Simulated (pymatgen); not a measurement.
# V₃Pb₅HO₁₃ seen with X-rays and with neutrons

V₃Pb₅HO₁₃, hexagonal, space group P6₃ (No. 173); a = 10.361 Å and c = 7.563 Å (computed by DFT). The two patterns below are simulations from the same structure, for Cu Kα radiation (1.5418 Å) and neutrons of 2.41 Å (without magnetic scattering). The axis d doesn’t depend on the wavelength, so lines of the same planes stand at the same place.

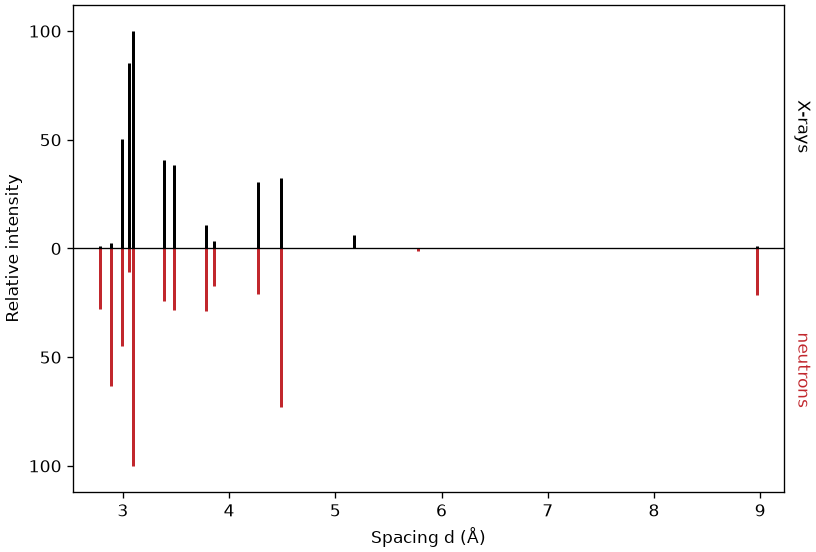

(211), at d = 3.095 Å, is the strongest line with both in the range shown. (202) goes from 2 % with X-rays to 63 % with neutrons. (112) goes from 85 % with X-rays to 11 % with neutrons. X-rays scatter from electrons, so Pb with 82 of them outweighs H with 1, and the atoms' scattering falls off towards small d. Neutrons scatter from nuclei, without such a fall-off, and with scattering lengths that have nothing to do with the number of electrons: 9.4 fm for Pb, −0.4 fm for V, 5.8 fm for O and −3.7 fm for H. The negative sign of V and H means a phase opposite to that of the other nuclei. The X-ray pattern was computed with B factors of 0.4 to 0.9 Å², the neutron pattern with the atoms at rest. Both patterns are scaled to their strongest line in the range shown; lines under about 0.5 % are missing. The run says nothing on whether this crystal structure is the stable one.

Run times and hardware (pymatgen, V3HPb5O13), all on 1 thread of Arm Neoverse V2, shared host:

| run | wall time |
| --- | --- |
| X-ray powder pattern | 1.4 s |
| neutron powder pattern | 1.2 s |
